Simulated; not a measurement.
**As_Cl (0) in a 40-atom cell of ThCl4 (I4_1/amd)**

Wanted: the geometry of As_Cl at charge 0 in ThCl4 (I4_1/amd), and the states that it brings. We take a cell of 40 host atoms with 1 Cl taken out and 1 As put in.

Program: an electronic-structure code. Level of theory: plane-wave PAW DFT, PBEsol and r2SCAN; relaxation and single points of a defect supercell. Results are calculated unless marked as measured.

### Step 1. The starting structure

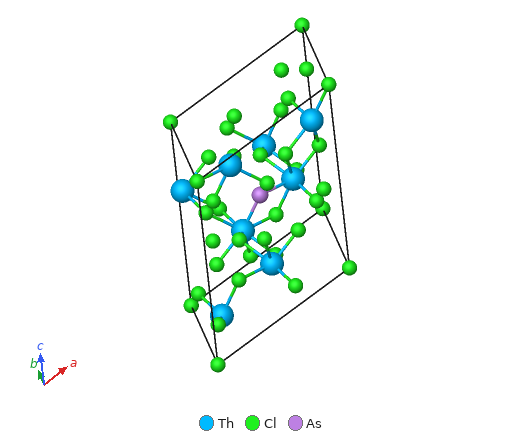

The cell as given, slightly off an axis (thorium blue, chlorine green, arsenic purple). Bonds to atoms that aren't drawn are left out. Some periodic images of atoms are drawn too.

The cell holds 40 atoms: 8 Th, 31 Cl and 1 As. Cell: a = 11.295 Å, b = 11.295 Å, c = 11.947 Å, α = 58.1°, β = 58.1°, γ = 63.9°. It derives from ThCl4 (space group I4_1/amd). Nearest the centre at fractional (0.621, 0.306, 0.694): As11 at 0.00 Å, Th7 at 2.71 Å, Th4 at 2.89 Å, Cl36 at 3.13 Å, Cl24 at 3.16 Å, Cl19 at 3.46 Å, Cl30 at 3.46 Å, Cl13 at 3.61 Å.

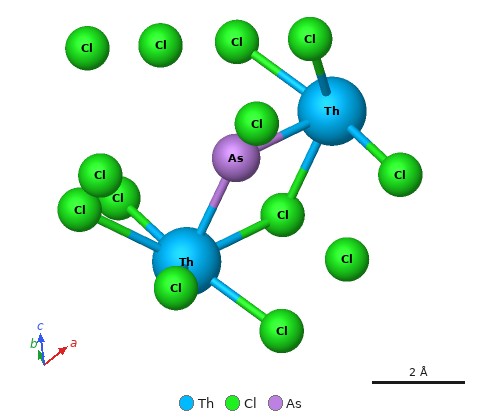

The atoms within 5 Å of the centre. Bonds to atoms that aren't drawn are left out.

The host's dielectric constants go in as inputs: (4.06, 4.06, 3.65) for the electrons alone, (11.69, 11.69, 6.61) with the ions, from a response run on this crystal (DFPT, PBEsol) at that run's own cell.

The cell's shortest repeat is 11.3 Å.

Spin is on, and the cell's moment is fixed at 2 μB.

### Step 2. Relaxation, PBEsol

Random displacements of about 0.05 Å break the site symmetry at the start, so that the relaxation can reach a distorted minimum if there is one. Forces are taken at one point at (¼, ¼, ¼). The moment is locked at 2 μB to get this spin state; other moments, where tried, are runs of their own.

The input, q0_M2.relax/input.yaml:

```yaml
crystal:
  lattice:
    - [0.0, 8.44763865, 7.49706721]
    - [8.44763865, 0.0, 7.49706721]
    - [8.44763865, 8.44763865, 0.0]
  atoms:
    - { symbol: Th, position: [0.125, 0.625, 0.875] }
    - { symbol: Th, position: [0.375, 0.875, 0.125] }
    - { symbol: Th, position: [0.625, 0.125, 0.375] }
    - { symbol: Th, position: [0.875, 0.375, 0.625] }
    - { symbol: Th, position: [0.0, 0.0, 0.0] }
    - { symbol: Th, position: [0.25, 0.25, 0.25] }
    - { symbol: Th, position: [0.5, 0.5, 0.5] }
    - { symbol: Th, position: [0.75, 0.75, 0.75] }
    - { symbol: Cl, position: [0.12067919, 0.80618994, 0.19381006] }
    - { symbol: Cl, position: [0.37067919, 0.05618994, 0.44381006] }
    - { symbol: As, position: [0.62067919, 0.30618994, 0.69381006] }
    - { symbol: Cl, position: [0.87067919, 0.55618994, 0.94381006] }
    - { symbol: Cl, position: [0.24567919, 0.43118994, 0.75432081] }
    - { symbol: Cl, position: [0.49567919, 0.68118994, 0.00432081] }
    - { symbol: Cl, position: [0.74567919, 0.93118994, 0.25432081] }
    - { symbol: Cl, position: [0.99567919, 0.18118994, 0.50432081] }
    - { symbol: Cl, position: [0.12932081, 0.44381006, 0.37067919] }
    - { symbol: Cl, position: [0.37932081, 0.69381006, 0.62067919] }
    - { symbol: Cl, position: [0.62932081, 0.94381006, 0.87067919] }
    - { symbol: Cl, position: [0.87932081, 0.19381006, 0.12067919] }
    - { symbol: Cl, position: [0.00432081, 0.81881006, 0.68118994] }
    - { symbol: Cl, position: [0.25432081, 0.06881006, 0.93118994] }
    - { symbol: Cl, position: [0.50432081, 0.31881006, 0.18118994] }
    - { symbol: Cl, position: [0.75432081, 0.56881006, 0.43118994] }
    - { symbol: Cl, position: [0.06881006, 0.25432081, 0.74567919] }
    - { symbol: Cl, position: [0.31881006, 0.50432081, 0.99567919] }
    - { symbol: Cl, position: [0.56881006, 0.75432081, 0.24567919] }
    - { symbol: Cl, position: [0.81881006, 0.00432081, 0.49567919] }
    - { symbol: Cl, position: [0.19381006, 0.87932081, 0.80618994] }
    - { symbol: Cl, position: [0.44381006, 0.12932081, 0.05618994] }
    - { symbol: Cl, position: [0.69381006, 0.37932081, 0.30618994] }
    - { symbol: Cl, position: [0.94381006, 0.62932081, 0.55618994] }
    - { symbol: Cl, position: [0.05618994, 0.37067919, 0.12932081] }
    - { symbol: Cl, position: [0.30618994, 0.62067919, 0.37932081] }
    - { symbol: Cl, position: [0.55618994, 0.87067919, 0.62932081] }
    - { symbol: Cl, position: [0.80618994, 0.12067919, 0.87932081] }
    - { symbol: Cl, position: [0.18118994, 0.99567919, 0.31881006] }
    - { symbol: Cl, position: [0.43118994, 0.24567919, 0.56881006] }
    - { symbol: Cl, position: [0.68118994, 0.49567919, 0.81881006] }
    - { symbol: Cl, position: [0.93118994, 0.74567919, 0.06881006] }
  host:
    repeats: [1, 1, 1]
    atoms:
      - { symbol: Th, position: [0.125, 0.625, 0.875] }
      - { symbol: Th, position: [0.375, 0.875, 0.125] }
      # ... 38 more atoms of the perfect host
basis:
  ecutwfc: 420
  xc_grid: 2
hamiltonian:
  xc: pbesol
kpoints:
  mp_grid: { grid: [1, 1, 1], shift: [0.25, 0.25, 0.25] }
magnetization:
  spin_polarized: true
  initial_magnetization: 2
  spin_locking: { lock_magnetization: hard }
scf:
  occupations: { method: fixed }
  max_iter: 60
output:
  forces: true
  charged_corrections:
    epsilon: [4.06, 4.06, 3.65]
    static_epsilon: [11.69, 11.69, 6.61]
    defect_position: [0.620679, 0.30619, 0.69381]
relax:
  f_tol: 0.02
  max_steps: 80
  random_displacement: { amplitude: 0.05, seed: 495 }
checkpoint:
  write: "../q0_M2.relax.run"
  compress: false
  write_wavefunctions: true
  write_every: 100000
```

Command:

```console
$ dft run input.yaml --threads 4 --pin off --max-ram 7536MiB --backend cpu --events-out ev --progress --plain --runs-dir out
```

Numbers of over 12 decimals in the logs are rounded to 6 here.

What it wrote:

```text
[... repeated set-up lines and file paths are left out, and long positions are rounded to six places ...]
Engine: dft, aarch64-unknown-linux-gnu
Pseudopotentials: kind: paw
Pseudopotential: Th, paw, valence charge 12, recommended cutoff 420 eV (normal), Th.paw
Pseudopotential: Cl, paw, valence charge 7, recommended cutoff 420 eV (normal), Cl.paw
Pseudopotential: As, paw, valence charge 15, recommended cutoff 420 eV (normal), As.paw
Functional definition: PBEsol
  exchange = pbesol_x
  correlation = pbesol_c
Crystal: 40 atoms, lattice volume = 1070.020 Å³
Basis set: ecut = 420 eV, 20853 PW (Γ), exchange–correlation on 160×160×160 points (8 copies of the dense FFT grid, shifted against one another)
Bands: 205, of which v1, the nominal top of the filled ones, is band 164 counted from 1 (163 counted from 0)
Symmetry: 1 space group operations
k-points: 1
Non-local potential: Th, projectors of the file, l = 0: 3, l = 1: 2, l = 2: 2, l = 3: 3
Non-local potential: Cl, projectors of the file, l = 0: 2, l = 1: 2, l = 2: 2
Non-local potential: As, projectors of the file, l = 0: 2, l = 1: 2, l = 2: 3, l = 3: 1
PAW form: soft (Blöchl's): semilocal exchange-correlation on the pseudo side does not see the compensation charge
PAW frozen core: Th, regenerated for the run's functional, and the local potential with it (the file was generated under x = pbe(κ = 0.804, μ = 0.219515), c = pbe(β = 0.066725))
PAW frozen core: Cl, regenerated for the run's functional, and the local potential with it (the file was generated under x = pbe(κ = 0.804, μ = 0.219515), c = pbe(β = 0.066725))
PAW frozen core: As, regenerated for the run's functional, and the local potential with it (the file was generated under x = pbe(κ = 0.804, μ = 0.219515), c = pbe(β = 0.066725))
PAW one-centre angular grid: Th, 590 points (default); XC on 64 Gauss nodes
PAW one-centre angular grid: Cl, 110 points (default); XC on 64 Gauss nodes
PAW one-centre angular grid: As, 590 points (default); XC on 64 Gauss nodes
Initial density: superposition of atomic densities (chi_scale 0.1, normalization cell, long waves kept (reshape's long-wave potential 0.22 eV rms))
Starting moments: Σ|m| = 2 μB on 40 of 40 sites
Initial wavefunctions: pseudopotential atomic-orbital guess
Functional: x = pbesol(κ = 0.804, μ = 0.123457), c = pbesol(β = 0.046)
SCF iter   1: F=—  HF=-142263.185846 eV  |F-HF|=—  |Δ(HF+E_count)|=         —  Δρ=4.54e-2 (↑4.54e-2 ↓4.54e-2)  dr2=3.30e2  dr2_m=4.23e-2  M=2.000 μB ∫|m|=2.023 μB  β_m=0.30  ethr=3.10e-3  ⟨swp⟩=4.0  Hψ=1296  notcnv=0  defer=70
preconditioner: auto → Resta (q_TF=auto, 2.240 Å⁻¹)  ε∞=7.1  [insulator: Δε(μ)=0.058 eV  Ē_g=7.921 eV  n_scr=192 (ndim 8)  ℏωp=19.5 eV  f_vac=0.013  ε∞_Penn≈7.1]
spin=Collinear: Resta preconditioning applied to the charge; magnetization (m = ρ↑ − ρ↓) channel mixes plain (no charge-response kernel on spin).
SCF iter   2: F=—  HF=-142232.537037 eV  |F-HF|=—  |Δ(HF+E_count)|=    3.06e1  Δρ=1.41e-2 (↑1.41e-2 ↓1.30e-2)  dr2=1.82e1  dr2_m=2.22e-1  M=2.000 μB ∫|m|=2.081 μB  β_m=0.31  ethr=3.10e-3  ⟨swp⟩=5.0  Hψ=1059  notcnv=0  defer=59
SCF iter   3: F=—  HF=-142230.025912 eV  |F-HF|=—  |Δ(HF+E_count)|=    2.51e0  Δρ=9.39e-3 (↑9.39e-3 ↓9.06e-3)  dr2=7.22e0  dr2_m=1.43e-1  M=2.000 μB ∫|m|=2.082 μB  β_m=0.55  ethr=3.10e-3  ⟨swp⟩=2.5  Hψ=657  notcnv=0  defer=65
SCF iter   4: F=—  HF=-142228.440095 eV  |F-HF|=—  |Δ(HF+E_count)|=    1.59e0  Δρ=2.32e-3 (↑2.23e-3 ↓2.32e-3)  dr2=4.38e-1  dr2_m=4.28e-3  M=2.000 μB ∫|m|=2.069 μB  β_m=0.65  ethr=2.20e-3  ⟨swp⟩=4.0  Hψ=958  notcnv=0  defer=74
SCF iter   5: F=—  HF=-142228.405954 eV  |F-HF|=—  |Δ(HF+E_count)|=   3.41e-2  Δρ=9.12e-4 (↑9.12e-4 ↓8.83e-4)  dr2=5.89e-2  dr2_m=4.23e-4  M=2.000 μB ∫|m|=2.066 μB  β_m=0.73  ethr=1.34e-4  ⟨swp⟩=4.0  Hψ=742  notcnv=0  defer=78
SCF iter   6: F=—  HF=-142228.426226 eV  |F-HF|=—  |Δ(HF+E_count)|=   2.03e-2  Δρ=3.60e-4 (↑3.60e-4 ↓3.59e-4)  dr2=1.27e-2  dr2_m=3.74e-5  M=2.000 μB ∫|m|=2.064 μB  β_m=0.74  ethr=1.79e-5  ⟨swp⟩=3.0  Hψ=712  notcnv=0  defer=78
SCF iter   7: F=—  HF=-142228.432830 eV  |F-HF|=—  |Δ(HF+E_count)|=   6.60e-3  Δρ=1.74e-4 (↑1.65e-4 ↓1.74e-4)  dr2=2.61e-3  dr2_m=1.00e-5  M=2.000 μB ∫|m|=2.063 μB  β_m=0.84  ethr=3.87e-6  ⟨swp⟩=3.0  Hψ=676  notcnv=0  defer=78
SCF iter   8: F=—  HF=-142228.435835 eV  |F-HF|=—  |Δ(HF+E_count)|=   3.00e-3  Δρ=5.19e-5 (↑4.34e-5 ↓5.19e-5)  dr2=2.18e-4  dr2_m=1.56e-6  M=2.000 μB ∫|m|=2.062 μB  β_m=0.92  ethr=7.94e-7  ⟨swp⟩=2.0  Hψ=726  notcnv=0  defer=78
SCF iter   9: F=—  HF=-142228.435938 eV  |F-HF|=—  |Δ(HF+E_count)|=   1.03e-4  Δρ=1.84e-5 (↑1.79e-5 ↓1.84e-5)  dr2=3.78e-5  dr2_m=1.18e-7  M=2.000 μB ∫|m|=2.062 μB  β_m=0.93  ethr=6.65e-8  ⟨swp⟩=2.0  Hψ=673  notcnv=0  defer=78
SCF iter  10: F=-142228.435943 eV  HF=-142228.435944 eV  |F-HF|=7.18e-7  |Δ(HF+E_count)|=   5.70e-6  Δρ=6.09e-6 (↑6.09e-6 ↓6.00e-6)  dr2=3.50e-6  dr2_m=8.64e-9  M=2.000 μB ∫|m|=2.062 μB  ethr=3.05e-9  ⟨swp⟩=5.0  Hψ=1265  notcnv=0
SCF 1 converged in 10 iterations: F = -142228.435943 eV  dr2 = 3.50e-6
  greatest PAW one-centre occupation: 0.999 electrons in one spin orbital (limit 2), on the As atom at site 10 (counted from 0), in its partial waves of l = 2
relax step   1: F+E_penalty+E_count = -142228.43594292 eV  Δ(F+E_penalty+E_count) = +0.000e0 eV  max|allowed force component| = 2.527e0 eV/Å  Δτ_max = 0.0000 Å  (10 SCF iters, dr2 threshold 1.00e-5 eV, accepted)
[... the SCF cycles and remarks between the steps are left out from here to the last step ...]
relax step   2: F+E_penalty+E_count = -142228.93020364 eV  Δ(F+E_penalty+E_count) = -4.943e-1 eV  max|allowed force component| = 1.024e0 eV/Å  Δτ_max = 0.1949 Å  (6 SCF iters, dr2 threshold 1.00e-4 eV, accepted)
relax step   3: F+E_penalty+E_count = -142229.04846899 eV  Δ(F+E_penalty+E_count) = -1.183e-1 eV  max|allowed force component| = 2.702e-1 eV/Å  Δτ_max = 0.1731 Å  (5 SCF iters, dr2 threshold 6.55e-5 eV, accepted)
relax step   4: F+E_penalty+E_count = -142229.08048369 eV  Δ(F+E_penalty+E_count) = -3.201e-2 eV  max|allowed force component| = 9.847e-2 eV/Å  Δτ_max = 0.0606 Å  (6 SCF iters, dr2 threshold 5.08e-6 eV, accepted)
relax step   5: F+E_penalty+E_count = -142229.08313342 eV  Δ(F+E_penalty+E_count) = -2.650e-3 eV  max|allowed force component| = 1.274e-2 eV/Å  Δτ_max = 0.0338 Å  (6 SCF iters, dr2 threshold 6.75e-7 eV, accepted)
iter 1 solved again at ethr=3.05e-11 eV; its pass at ethr=3.10e-3 eV (dr2=1.00e-7 eV) is discarded
SCF iter   1: F=—  HF=-142229.083133 eV  |F-HF|=—  |Δ(HF+E_count)|=         —  Δρ=1.32e-6 (↑1.32e-6 ↓1.32e-6)  dr2=1.00e-7  dr2_m=1.59e-9  M=2.000 μB ∫|m|=2.057 μB  β_m=0.30  ethr=3.05e-11  ⟨swp⟩=1.0  Hψ=1006  notcnv=0  defer=70
SCF iter   2: F=-142229.083133 eV  HF=-142229.083133 eV  |F-HF|=6.09e-8  |Δ(HF+E_count)|=   2.48e-8  Δρ=1.02e-6 (↑1.00e-6 ↓1.02e-6)  dr2=6.26e-8  dr2_m=8.60e-10  M=2.000 μB ∫|m|=2.057 μB  ethr=3.05e-11  ⟨swp⟩=2.0  Hψ=1093  notcnv=0
SCF 6 converged in 2 iterations: F = -142229.083133 eV  dr2 = 6.26e-8
relax step   6: F+E_penalty+E_count = -142229.08313344 eV  Δ(F+E_penalty+E_count) = -2.148e-8 eV  max|allowed force component| = 1.274e-2 eV/Å  Δτ_max = 0.0000 Å  (2 SCF iters, accepted)
NSCF: frozen V_eff on 1 k-points
the band table was solved once a step of the walk had ended and its energy, with any forces and stress, was formed, with the checks that follow a solve (2030 applications of the Hamiltonian). They found nothing against the state; [...]
SCF converged after 2 iterations
Magnetization: 2.0000 μB (165.0000 up, 163.0000 down)
Absolute magnetization: 2.0493 μB (∫|ρ↑−ρ↓|, with the PAW one-centre terms)
Spin contamination: 0.0056 ħ² per cell (⟨S²⟩ above its minimum at these occupations)
Per-site moments (μB) at R_I (Å): [(0.000583224, 1.118475), (0.00275747, 1.108239), (0.000501092, 1.118657), [... 37 left out ...]
Free energy (F): -142229.083133 eV
Harris-Foulkes:  -142229.083133 eV  (|F-HF|=6.09e-8)
Internal energy: -142229.083133 eV  (E = F + TS)
E sigma→0 (E₀):  -142229.083133 eV
Fermi energy:    5.921962 (↑ 5.921962, ↓ 5.818074) eV
--- Per-component energies (eV) ---
  E_band       = -1469.765743
  E_kinetic    = 6902.662051
  E_local      = -14587.360967  (includes V_loc(G=0)·N_el)
  E_nonlocal   = 1505.433345
  E_hartree    = 5019.170793
  E_xc         = -6455.380332
  E_vxc        = -5267.402214  (∫ρ·V_xc dr)
  E_paw        = -116675.501384  (= ΣΔE_a)
  E_vpaw       = -61.442969  (= ΣTr[D̂ρ^β])
  E_aug_tail   = 0.002918  (compensation charges beyond the density's cutoff)
  E_ewald      = -17942.606010
  E_core_change = 4.496453  (= ΣΔE_core)
  E_smearing   = -0.000000  (= −TS)
  E_closure    = 0.000000  (closes the sum)
  Σ components = -142229.083133   (vs F -142229.083133, Δ=0.00e0)
--- Forces (eV/Å), atoms counted from 1 ---
  atom   1  Th    -0.00180220    -0.01103601    -0.00069626
  atom   2  Th    -0.00320547     0.00622864    -0.01273716
  atom   3  Th    -0.00251097     0.00835158    -0.00105795
  atom   4  Th     0.00726160     0.00801333     0.00236338
  atom   5  Th     0.00143438     0.00623056     0.00255045
  atom   6  Th    -0.00031777    -0.00344836    -0.00673836
  atom   7  Th    -0.00385395    -0.00791064    -0.00444162
  atom   8  Th     0.00450409     0.00119563     0.00014007
  atom   9  Cl    -0.00060766    -0.00537118     0.00001325
  atom  10  Cl     0.00260744    -0.00001095    -0.00382851
  atom  11  As    -0.00426008    -0.01102069    -0.00195089
  atom  12  Cl    -0.00216756     0.00430560     0.00003885
  atom  13  Cl    -0.00031148    -0.00181767    -0.00009975
  atom  14  Cl     0.00084012     0.00296805    -0.00034613
  atom  15  Cl     0.00082515    -0.00229436    -0.00036567
  atom  16  Cl     0.00123674     0.00269887     0.00236174
  atom  17  Cl    -0.00038074    -0.00179575    -0.00105916
  atom  18  Cl     0.00301321    -0.00007460     0.00175392
  atom  19  Cl     0.00099834     0.00076431     0.00214321
  atom  20  Cl    -0.00079965     0.00000797     0.00179723
  atom  21  Cl    -0.00119772     0.00337324     0.00008847
  atom  22  Cl     0.00090882    -0.00859710     0.00064163
  atom  23  Cl     0.00137096    -0.00205918    -0.00233150
  atom  24  Cl     0.00025468     0.00245776     0.01120087
  atom  25  Cl    -0.00025028    -0.00626194     0.00057422
  atom  26  Cl    -0.00049035     0.00637735     0.00149564
  atom  27  Cl     0.00189234    -0.00334017    -0.00116415
  atom  28  Cl    -0.00233075    -0.00128280     0.00135909
  atom  29  Cl     0.00117780     0.00244622     0.00197307
  atom  30  Cl    -0.00057413    -0.00141698     0.00811956
  atom  31  Cl     0.00344978     0.00129774     0.00114095
  atom  32  Cl    -0.00865368    -0.00245768    -0.00378807
  atom  33  Cl     0.00037097     0.00905386     0.00011360
  atom  34  Cl     0.00135117    -0.00104462     0.00084936
  atom  35  Cl    -0.00015459    -0.00160035     0.00202061
  atom  36  Cl     0.00053840     0.00270765    -0.00310506
  atom  37  Cl     0.00288926     0.00176620     0.00227387
  atom  38  Cl     0.00591913     0.00110058    -0.00054646
  atom  39  Cl    -0.00717993     0.00221038    -0.00091219
  atom  40  Cl    -0.00172650    -0.00075867     0.00011323
  max |Σ_I F_I| component: 6.89e-5 eV/Å
--- Band table (eV) ---
  k-point 0 ↑: bands = ["-33.6843", "-33.6789", "-33.6605", "-33.6590", [... 197 left out ...] "8.5432", "8.5611", "8.5688", "8.5714"]
  k-point 0 ↓: bands = ["-33.6807", "-33.6751", "-33.6587", "-33.6586", [... 197 left out ...] "8.5594", "8.5687", "8.5780", "8.5878"]
--- Relaxed structure (6 steps of the walk, 6 accepted, 0 SCFs on fresh bases) ---
  F+E_penalty+E_count = -142229.08313344 eV   max|allowed force component| = 1.274e-2 eV/Å
  atoms:
    - { symbol: Th, position: [0.123297, 0.625962, 0.875712] }
    - { symbol: Th, position: [0.376895, 0.878267, 0.122179] }
    - { symbol: Th, position: [0.624561, 0.124613, 0.374199] }
    - { symbol: Th, position: [0.884677, 0.372619, 0.627983] }
    - { symbol: Th, position: [0.002160, -0.002796, 0.002868] }
    - { symbol: Th, position: [0.250496, 0.251713, 0.248769] }
    - { symbol: Th, position: [0.485990, 0.501713, 0.498273] }
    - { symbol: Th, position: [0.750717, 0.751680, 0.748579] }
    - { symbol: Cl, position: [0.122960, 0.807112, 0.193446] }
    - { symbol: Cl, position: [0.375304, 0.051725, 0.437953] }
    - { symbol: As, position: [0.620695, 0.297819, 0.703729] }
    - { symbol: Cl, position: [0.864741, 0.562438, 0.948572] }
    - { symbol: Cl, position: [0.233343, 0.435938, 0.752707] }
    - { symbol: Cl, position: [0.495431, 0.685422, 0.001128] }
    - { symbol: Cl, position: [0.749872, 0.925062, 0.259748] }
    - { symbol: Cl, position: [1.000277, 0.180029, 0.505626] }
    - { symbol: Cl, position: [0.130966, 0.448208, 0.365210] }
    - { symbol: Cl, position: [0.377472, 0.690532, 0.623399] }
    - { symbol: Cl, position: [0.630219, 0.949677, 0.866155] }
    - { symbol: Cl, position: [0.877565, 0.194799, 0.120320] }
    - { symbol: Cl, position: [0.004476, 0.819642, 0.679893] }
    - { symbol: Cl, position: [0.257554, 0.069939, 0.930031] }
    - { symbol: Cl, position: [0.503587, 0.320492, 0.180717] }
    - { symbol: Cl, position: [0.743704, 0.554369, 0.445875] }
    - { symbol: Cl, position: [0.074454, 0.249428, 0.750961] }
    - { symbol: Cl, position: [0.321782, 0.502925, 0.991623] }
    - { symbol: Cl, position: [0.568036, 0.754345, 0.245485] }
    - { symbol: Cl, position: [0.815810, 0.008874, 0.497494] }
    - { symbol: Cl, position: [0.192549, 0.879799, 0.805314] }
    - { symbol: Cl, position: [0.445500, 0.134354, 0.050705] }
    - { symbol: Cl, position: [0.691365, 0.376621, 0.309479] }
    - { symbol: Cl, position: [0.943603, 0.635576, 0.551903] }
    - { symbol: Cl, position: [0.056392, 0.370313, 0.128812] }
    - { symbol: Cl, position: [0.298197, 0.626992, 0.373674] }
    - { symbol: Cl, position: [0.555482, 0.871079, 0.629881] }
    - { symbol: Cl, position: [0.810846, 0.115041, 0.884288] }
    - { symbol: Cl, position: [0.181907, 0.999128, 0.315231] }
    - { symbol: Cl, position: [0.421641, 0.247762, 0.563940] }
    - { symbol: Cl, position: [0.686457, 0.494190, 0.821414] }
    - { symbol: Cl, position: [0.934769, 0.740293, 0.075330] }
```

Run time: 86 s. Hardware: 4 threads of Arm Neoverse V2, shared host; peak memory 2.6 GiB; 5.6 min of CPU time.

(Part 1 of 3 ends here.)

[Logs are printed without paths, hosts, clocks, repeated set-up lines and the standing remarks that a program may print on its own settings, such as how far it seeks lower states.]

[Hosts, paths, dates, database ids (printed as entryN), source tags and the programs' standing remarks are cut or masked in the printed files.]

[A defect's name tells the site on which it was built; relaxed atoms can leave that site.]

[For some hosts the program warned that the k-mesh of the response run may be too coarse for force constants and the static dielectric constant; such warnings are not shown here.]
